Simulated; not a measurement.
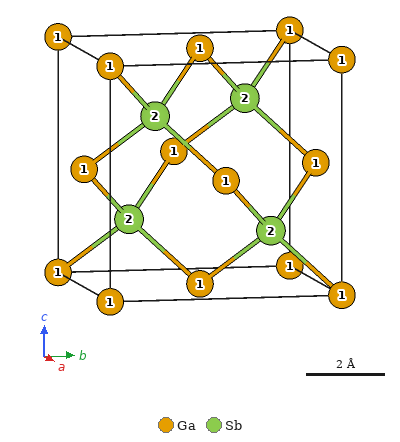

Figure 1. The structure as given in the input (ball-and-stick view of the cell 4 times as large as that of the calculation, set on its symmetry axes, seen slightly off an axis; atoms are numbered from 1 in the order of the input). Near neighbours in the crystal (not all of them lie inside the picture): Ga has 4 Sb at 2.65 Å; Sb has 4 Ga at 2.65 Å.

# Single-point calculation, with input and output: GaSb

GaSb (F-43m, 2 atoms in the cell), computed with DFT, PBE, plane waves, PAW, no spin polarisation.

The structure derives from an entry of the Crystallography Open Database. Figures and captions count atoms from 1; the log counts them from 0 in places.

The program's output
```
Engine: dft, x86_64-unknown-linux-gnu
Pseudopotentials: kind: paw
Pseudopotential: Ga, paw, valence charge 13, recommended cutoff 420 eV (normal), Ga.paw
Pseudopotential: Sb, paw, valence charge 15, recommended cutoff 420 eV (normal), Sb.paw
Functional definition: PBE
  parameter kappa = 0.804
  parameter beta = 0.06672455060314922
  exchange = pbe_x(kappa = kappa, mu = beta*pi^2/3)
  correlation = pbe_c(beta = beta)
Crystal: 2 atoms, lattice volume = 57.249 Å³
Basis set: ecut = 420 eV, 1139 PW (Γ), exchange–correlation on 60×60×60 points (8 copies of the dense FFT grid, shifted against one another)
Bands: 18, of which v1, the nominal top of the filled ones, is band 14 counted from 1 (13 counted from 0)
Symmetry: 24 space group operations
Space group: F-43m (ITA 216), of the structure as read, at distance tolerance 3.9e-5 Å
k-points: 47 of 1000 (time reversal used)
Non-local potential: Ga, projectors of the file, l = 0: 2, l = 1: 2, l = 2: 3, l = 3: 1
Non-local potential: Sb, projectors of the file, l = 0: 2, l = 1: 2, l = 2: 2, l = 3: 2
PAW form: soft (Blöchl's): semilocal exchange-correlation on the pseudo side does not see the compensation charge
PAW one-centre angular grid: Ga, 590 points (default); XC on 64 Gauss nodes
PAW one-centre angular grid: Sb, 590 points (default); XC on 64 Gauss nodes
Initial density: superposition of atomic densities (neutral atoms: chi_scale 0, normalization atom), corrected by the library's trained network
Initial wavefunctions: pseudopotential atomic-orbital guess
Functional: x = pbe(κ = 0.804, μ = 0.2195149727645171), c = pbe(β = 0.06672455060314922)
SCF iter   1: F=—  HF=-10267.821236 eV  |F-HF|=—  |Δ(HF+E_count)|=         —  Δρ=1.38e-3  dr2=1.82e-3  ethr=1.77e-3  ⟨swp⟩=5.1  Hψ=4071  notcnv=0
preconditioner: auto → none  [insulator: Δε(μ)=0.371 eV  Ē_g=14.584 eV  σ=0.200 eV  W_gap=0.73  n_scr=14 (ndim 8)  ℏωp=20.8 eV  f_vac=0.091  D(μ)=0.04/eV (n_scr^D=0)  ε∞_Penn≈3.0]
SCF iter   2: F=—  HF=-10267.819858 eV  |F-HF|=—  |Δ(HF+E_count)|=   1.38e-3  Δρ=6.65e-4  dr2=2.74e-4  ethr=6.50e-6  ⟨swp⟩=2.0  Hψ=1664  notcnv=0
SCF iter   3: F=—  HF=-10267.819868 eV  |F-HF|=—  |Δ(HF+E_count)|=   9.47e-6  Δρ=2.87e-4  dr2=4.62e-5  ethr=9.78e-7  ⟨swp⟩=2.0  Hψ=1270  notcnv=0
SCF iter   4: F=—  HF=-10267.819887 eV  |F-HF|=—  |Δ(HF+E_count)|=   1.95e-5  Δρ=8.97e-5  dr2=3.41e-6  ethr=1.65e-7  ⟨swp⟩=2.0  Hψ=1270  notcnv=0
SCF iter   5: F=—  HF=-10267.819895 eV  |F-HF|=—  |Δ(HF+E_count)|=   7.23e-6  Δρ=5.14e-5  dr2=1.02e-6  ethr=1.22e-8  ⟨swp⟩=2.0  Hψ=1508  notcnv=0
SCF iter   6: F=-10267.819894 eV  HF=-10267.819894 eV  |F-HF|=1.74e-8  |Δ(HF+E_count)|=   3.38e-7  Δρ=1.70e-5  dr2=7.37e-8  ethr=3.57e-10  ⟨swp⟩=7.6  Hψ=6131  notcnv=0
SCF 1 converged in 6 iterations: F = -10267.819894 eV  dr2 = 7.37e-8
  greatest PAW one-centre occupation: 0.995 electrons in one spin orbital (limit 2), on the Sb atom at site 1 (counted from 0), in its partial waves of l = 2
SCF converged after 6 iterations
Free energy (F): -10267.819894 eV
Harris-Foulkes:  -10267.819894 eV  (|F-HF|=1.74e-8)
Internal energy: -10267.819186 eV  (E = F + TS)
E sigma→0 (E₀):  -10267.819540 eV
Entropy (-TS):   -0.000708 eV (-0.354 meV/atom)
Fermi energy:    7.840786 eV
--- Per-component energies (eV) ---
  E_band       = -260.952798
  E_kinetic    = 323.153970
  E_local      = -3913.677368  (includes V_loc(G=0)·N_el)
  E_nonlocal   = 787.141164
  E_hartree    = 1801.639471
  E_xc         = -207.435406
  E_vxc        = -154.116612  (∫ρ·V_xc dr)
  E_paw        = -6564.722237  (= ΣΔE_a)
  E_vpaw       = -906.749591  (= ΣTr[D̂ρ^β])
  E_aug_tail   = -0.000096  (compensation charges beyond the density's cutoff)
  E_ewald      = -2493.918684
  E_smearing   = -0.000708  (= −TS)
  E_closure    = -0.000000  (closes the sum)
  Σ components = -10267.819894   (vs F -10267.819894, Δ=0.00e0)
--- Forces (eV/Å), atoms counted from 1 ---
  atom   1  Ga    -0.00000000     0.00000000    -0.00000000
  atom   2  Sb     0.00000000    -0.00000000    -0.00000000
  max |Σ_I F_I| component: 5.55e-17 eV/Å
--- Stress (GPa, compression-positive) ---
        2.334417      -0.000000      -0.000000
       -0.000000       2.334417       0.000000
       -0.000000       0.000000       2.334417
  P = ⅓ Tr σ = 2.3344 GPa (23.344 kbar)
--- Band table (eV; the first three rows and the last of 47) ---
  k-point 0: bands = ["-21.0537", "-21.0537", "-21.0537", "-21.0344", "-21.0344", "-7.2890", "-7.2890", "-7.2890", "-7.2396", "-7.2396", "-3.7694", "7.7079", "7.7079", "7.7079", "7.7420", "10.4962", "10.4962", "10.4962"]
  k-point 1: bands = ["-21.0537", "-21.0534", "-21.0534", "-21.0343", "-21.0343", "-7.2918", "-7.2878", "-7.2878", "-7.2398", "-7.2398", "-3.6665", "6.1226", "7.5367", "7.5367", "8.6847", "10.7318", "10.7318", "10.8879"]
  k-point 2: bands = ["-21.0535", "-21.0527", "-21.0527", "-21.0341", "-21.0341", "-7.2991", "-7.2846", "-7.2846", "-7.2401", "-7.2401", "-3.3672", "4.4644", "7.1843", "7.1843", "8.6541", "11.1858", "11.1858", "12.1469"]
  k-point 46: bands = ["-21.0538", "-21.0506", "-21.0478", "-21.0350", "-21.0322", "-7.3299", "-7.2697", "-7.2655", "-7.2464", "-7.2397", "-1.2820", "1.0301", "4.4284", "4.6322", "10.8247", "11.1272", "13.1255", "13.1262"]
```

File rho_z.tsv
```
# z_ang	rho[e/angstrom^3]
# format = dft-planar-average/11
# lattice	0.000000000	3.059000557	3.059000557
# lattice	3.059000557	0.000000000	3.059000557
# lattice	3.059000557	3.059000557	0.000000000
# sites	2
# site	31	0.000000000	0.000000000	0.000000000
# site	51	4.588500835	4.588500835	4.588500835
0.000000	1.211338e0
0.144203	1.050358e0
0.288405	7.373824e-1
0.432608	4.510175e-1
0.576811	2.721075e-1
0.721013	1.801167e-1
0.865216	1.332814e-1
1.009419	1.067753e-1
1.153621	9.126358e-2
1.297824	8.302285e-2
1.442027	8.003992e-2
1.586229	8.148619e-2
1.730432	8.697131e-2
1.874635	9.699194e-2
2.018837	1.124440e-1
2.163040	1.351871e-1
2.307243	1.701176e-1
2.451445	2.271718e-1
2.595648	3.217887e-1
2.739851	4.663910e-1
2.884053	6.534181e-1
3.028256	8.428984e-1
3.172459	9.725174e-1
3.316661	9.947361e-1
3.460864	9.120835e-1
3.605067	7.813966e-1
3.749269	6.892804e-1
3.893472	7.170931e-1
4.037675	8.923260e-1
4.181877	1.121717e0
```

File v_z.tsv
```
# z_ang	v_es[eV]	v_tot[eV]
# format = dft-planar-average/11
# xc	pbe
# density_cutoff_ev	1680
# datasets	Ga=:simpson_from_first_knot:soft	Sb=:simpson_from_first_knot:soft
# lattice	0.000000000	3.059000557	3.059000557
# lattice	3.059000557	0.000000000	3.059000557
# lattice	3.059000557	3.059000557	0.000000000
# sites	2
# site	31	0.000000000	0.000000000	0.000000000
# site	51	4.588500835	4.588500835	4.588500835
0.000000	2.382940e0	-8.115131e0
0.144203	3.329544e0	-6.752725e0
0.288405	4.223760e0	-5.373397e0
0.432608	5.050374e0	-4.000383e0
0.576811	5.875464e0	-2.577297e0
0.721013	6.753527e0	-1.088548e0
0.865216	7.684155e0	3.950986e-1
1.009419	8.592163e0	1.740913e0
1.153621	9.335114e0	2.781067e0
1.297824	9.809661e0	3.426899e0
1.442027	1.004040e1	3.740380e0
1.586229	1.006792e1	3.766973e0
1.730432	9.887760e0	3.485936e0
1.874635	9.465207e0	2.866250e0
2.018837	8.756427e0	1.869841e0
2.163040	7.801148e0	5.347620e-1
2.307243	6.725085e0	-1.012665e0
2.451445	5.667490e0	-2.626938e0
2.595648	4.716290e0	-4.187460e0
2.739851	3.901157e0	-5.606256e0
2.884053	3.208076e0	-6.845818e0
3.028256	2.601549e0	-7.916323e0
3.172459	2.002576e0	-8.890593e0
3.316661	1.356222e0	-9.816405e0
3.460864	7.492626e-1	-1.060441e1
3.605067	3.242534e-1	-1.112129e1
3.749269	1.725687e-1	-1.127054e1
3.893472	3.237606e-1	-1.100898e1
4.037675	7.746404e-1	-1.035052e1
4.181877	1.489390e0	-9.354611e0
```

This output came from the following input.

Input file
```yaml
crystal:
  lattice:
    - [0.0, 3.0590005565, 3.0590005565]
    - [3.0590005565, 0.0, 3.0590005565]
    - [3.0590005565, 3.0590005565, 0.0]
  atoms:
    - { symbol: Ga, position: [0.0, 0.0, 0.0] }
    - { symbol: Sb, position: [0.75, 0.75, 0.75] }
basis:
  ecutwfc: 420
  ecutrho_ratio: 4
  xc_grid: 2
kpoints:
  mp_grid: { grid: [10, 10, 10] }
hamiltonian:
  xc: pbe
scf:
  occupations: { method: gaussian, width: 0.2 }
output:
  forces: true
  stress: true
  write_density: true
  write_potential: true
  elf: true
  volumetric_format: npy
```

Launch command:
```bash
dft run input.yaml --threads 4 --pin off --max-ram 8192MiB --backend cpu --events-out ev --progress --plain --runs-dir out
```

Key numbers

```json
{"quantity": "outcome", "value": "converged"}
{"quantity": "space group (tolerance 0.01 Å)", "value": "F-43m (216)"}
{"quantity": "electrons treated", "value": "28"}
{"quantity": "free energy", "value": "−10267.8199 eV"}
{"quantity": "Fermi energy", "value": "7.841 eV"}
{"quantity": "pressure", "value": "2.33 GPa"}
{"quantity": "largest force (length of the vector)", "value": "under 0.001 eV/Å"}
{"quantity": "hardware", "value": "4 threads of Intel Xeon @ 2.50GHz (Skylake/Cascade Lake), 189 GiB of memory available, shared host"}
{"quantity": "wall time", "value": "5.1 s (CPU time 14 s)"}
{"quantity": "peak memory", "value": "0.43 GiB"}
```

Remarks

Settings chosen away from the usual ones: scf.occupations.method = "gaussian", scf.occupations.width = 0.2, basis.xc_grid = 2. These settings are looser than, or depart from, a standard set-up, so the numbers are not reference values for this system.
